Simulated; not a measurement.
# ZnS (F-43m) under biaxial strain in the (111) plane, part 3 of 3

Aim: how do the optical modes of ZnS (F-43m) shift and split under this strain?

DFT LDA, scalar-relativistic, plane waves, PAW; PAW set soft_1.

So far, mean static dielectric tensor (ions relaxed, fixed cell): step 4 (modes at rest) 8.8; step 6 (strain 4 %) 9.63.

The database entry behind the starting cell differs from later determinations by our own check (about 0.1 % short), so it need not match the best structure at ambient conditions.

### 8. Modes of this member: biaxial strain of -4 % in the (111) plane

The zone-centre modes follow for biaxial strain of -4 % in the (111) plane, with the response to a field.

input.yaml

```yaml
crystal:
  lattice:
    - [0.1201132453, 2.6625367081, 2.6625367081]
    - [2.6625367081, 0.1201132453, 2.6625367081]
    - [2.6625367081, 2.6625367081, 0.1201132453]
  atoms:
    - { symbol: S, position: [-0.0045982809, -0.0045982809, -0.0045982809] }
    - { symbol: Zn, position: [0.7545982809, 0.7545982809, 0.7545982809] }
kpoints:
  mp_grid: { grid: [12, 12, 12] }
hamiltonian:
  xc: lda
  pseudopotentials: { kind: paw, paw: { folder: soft_1 }, xc_functional: pbe }
scf:
  occupations: { method: fixed }
output:
  eigenvalues: true
phonons:
  method: dfpt
  dielectric: true
  rigid_motions: translations
```

Launch:

```sh
$ dft run input.yaml --threads 4 --pin off --max-ram 10240MiB --backend cpu --events-out ev --progress --plain --runs-dir out
```

Numbers of over 12 decimals in the logs are rounded to 6 here.

The program printed:

```text
[...]
Crystal: 2 atoms, lattice volume = 35.197 Å³
Basis set: ecut = 420 eV, 683 PW (Γ), exchange–correlation on 54×54×54 points (8 copies of the dense FFT grid, shifted against one another)
Bands: 13, of which v1, the nominal top of the filled ones, is band 9 counted from 1 (8 counted from 0)
Symmetry: 6 space group operations
k-points: 476 of 1728 (irreducible under 2 space group operations, time reversal used)
[...]
optical modes at Γ + LO–TO along q̂ = [1.0000, 0.0000, 0.0000]:
      ω (cm⁻¹)  modes    IR ((D/Å)²/amu)
[...]
optical modes at Γ + LO–TO along q̂ = [0.0000, 1.0000, 0.0000]:
      ω (cm⁻¹)  modes    IR ((D/Å)²/amu)
[...]
367.15      1             3.6596
  optical modes at Γ + LO–TO along q̂ = [0.0000, 0.0000, 1.0000]:
      ω (cm⁻¹)  modes    IR ((D/Å)²/amu)
        314.47      1             3.4003
        316.57      1             3.7853
        367.15      1             3.6596
[key lines of the parts left out:]
SCF converged after 10 iterations
Free energy (F): -4117.375110 eV
Fermi energy:    7.229927 eV
```

Wall time 36 s (4 threads of Arm Neoverse V2, shared host); peak memory 1.1 GiB.

This step gave:

* sum-rule residual before enforcement: 2.16e-5 eV/Å²
* miss of the charge sum rule: 4.90e-4 e
* estimated error of the dielectric tensor: 0.01711
* estimated error of the Born charges: 0.01286 e
* highest optical mode at the zone centre (no LO-TO term): 317.9 cm⁻¹
* lowest optical zone-centre mode: 314.5 cm⁻¹
* mean high-frequency dielectric constant: 6.246
* largest Born charge (third of the trace): -1.834 e
* mean static dielectric constant: 8.444
* top of the zone-centre spectrum with the field: 367.1 cm⁻¹

Without the LO-TO term. Patterns of degenerate modes are one choice out of their space. Modes at Γ, with each element's share of the kinetic energy:

| mode | frequency (cm⁻¹) | symmetry | S % | Zn % |
| --- | --- | --- | --- | --- |
| 1 | 0.0 | acoustic | 33 | 67 |
| 2 | 0.0 | acoustic | 33 | 67 |
| 3 | 0.0 | acoustic | 33 | 67 |
| 4 | 314.5 | E | 67 | 33 |
| 5 | 314.5 | E | 67 | 33 |
| 6 | 317.9 | A1 | 67 | 33 |

Transverse modes. Infrared lines, with heights relative to the strongest:

| position (cm⁻¹) | label | relative intensity |
| --- | --- | --- |
| 314 | E | 100 |
| 318 | A1 | 59 |

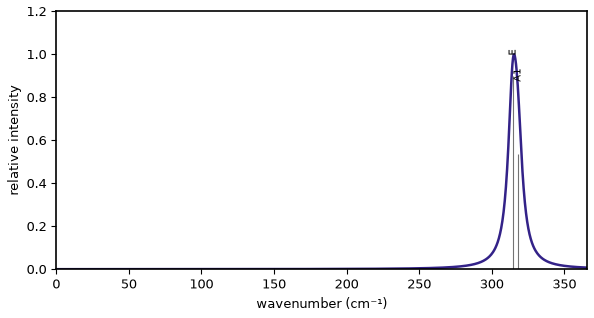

The infrared spectrum, broadened with Lorentzians of width 8 cm⁻¹; bars mark the lines.

Without the LO-TO term the lowest optical mode is real, 314 cm⁻¹, and the highest lies at 317.9 cm⁻¹.

Between step 4 and this run (strain -4 %) the value for the mean static dielectric tensor (ions relaxed, fixed cell) moves from 8.8 to 8.44 (-4 %).

### 9. The series together

The members are set side by side, also those not shown above.

Stress is positive in compression; energies are extrapolated to zero smearing, and E0 is that at rest; the axis is the normal of the plane; the edges not held and the atoms are relaxed in each cell. State of the crystal along the series:

| strain (%) | in-plane stress (GPa) | free strain along [111] (%) | E - E0 (meV/atom) | gap on mesh (eV) | ε∞ along the axis | ε∞ across the axis, mean | ε0 along the axis | ε0 across the axis, mean | largest Born charge in size, a third of the trace (e) |
| --- | --- | --- | --- | --- | --- | --- | --- | --- | --- |
| -4 | 7.548 | 2.803 | 33.77 | 2.061 | 6.536 | 6.101 | 8.961 | 8.185 | 1.834 |
| -3 | 5.552 | 2.078 | 18.77 | 2.114 | 6.422 | 6.104 | 8.908 | 8.286 | 1.848 |
| -2 | 3.625 | 1.366 | 8.234 | 2.139 | 6.324 | 6.119 | 8.865 | 8.422 | 1.863 |
| -1 | 1.772 | 0.6689 | 2.026 | 2.139 | 6.241 | 6.143 | 8.827 | 8.592 | 1.88 |
| 0 | -0.005863 | 0 | 0 | 2.119 | 6.175 | 6.175 | 8.8 | 8.8 | 1.898 |
| 1 | -1.694 | -0.6552 | 1.987 | 1.995 | 6.118 | 6.218 | 8.766 | 9.053 | 1.918 |
| 2 | -3.29 | -1.284 | 7.816 | 1.872 | 6.076 | 6.268 | 8.736 | 9.353 | 1.938 |
| 3 | -4.786 | -1.891 | 17.28 | 1.752 | 6.046 | 6.325 | 8.705 | 9.704 | 1.96 |
| 4 | -6.177 | -2.474 | 30.17 | 1.638 | 6.027 | 6.389 | 8.672 | 10.12 | 1.982 |

Without the LO-TO term; optical modes are counted from below at rest and tracked from member to member by their patterns, and modes that stay within 0.3 cm⁻¹ of each other stand once; labels, where given, are those at rest; the edges not held and the atoms are relaxed in each cell. Optical modes along the series:

| strain (%) | optical mode 1 T2, doublet (cm⁻¹) | optical mode 2 T2, singlet (cm⁻¹) |
| --- | --- | --- |
| -4 | 314.5 | 317.9 |
| -3 | 309.8 | 309.8 |
| -2 | 304.3 | 302.6 |
| -1 | 297.9 | 296.2 |
| 0 | 290.7 | 290.7 |
| 1 | 282.8 | 286.2 |
| 2 | 274.1 | 282.6 |
| 3 | 264.8 | 279.9 |
| 4 | 254.9 | 278 |

Value and slope at zero strain of a cubic (a lower polynomial where under five rows exist) through the rows within 2 % of rest. Slopes at rest:

| mode | frequency (cm⁻¹) | shift per percent of strain (cm⁻¹) | shift per GPa of compressive stress (cm⁻¹) |
| --- | --- | --- | --- |
| optical mode 1 T2, doublet | 290.7 | -7.58 | 4.37 |
| optical mode 2 T2, singlet | 290.7 | -5.01 | 2.89 |

### 10. What came out

- members: 9
- highest optical mode at the zone centre (no LO-TO term), at rest: 290.7 cm⁻¹
- biaxial modulus in the (111) plane: 173 GPa
- optical mode 1 T2, doublet, shift per percent: -7.58 cm⁻¹
- optical mode 2 T2, singlet, shift per percent: -5.01 cm⁻¹

In words: The stress changes by 1.73 GPa for each percent, a biaxial modulus of 173 GPa in the (111) plane. For each percent the free edge responds with -0.66 %. The strain lowers the symmetry: the level at 290.7 cm⁻¹ splits, into 314.5 and 317.9 cm⁻¹ at -4 %. The fastest shift in the table of slopes is -7.6 cm⁻¹ for each percent (optical mode 1 T2, doublet), or 4.4 cm⁻¹ for each GPa of compressive stress. For small strain, the measured shift of a line that Raman or infrared light can see, divided by its slope, estimates the stress, if the state of stress is of this kind. For infrared-active modes these slopes hold for the transverse lines; longitudinal ones carry the field and shift otherwise. These are harmonic frequencies at zero temperature: anharmonic shifts, linewidths and thermal expansion are left out. The PAW files were made for PBE; the program adapts parts of them to the functional of the run, but their partial waves stay those of PBE, an approximation that was not tested in this session. Only the zone centre was solved, so an instability at another wavevector cannot show here.

[Logs are printed without paths, hosts, clocks, repeated set-up lines and the standing remarks that a program may print on its own settings, such as how far it seeks lower states.]

[Hosts, paths, dates, database ids (printed as entryN), source tags and the programs' standing remarks are cut or masked in the printed files.]
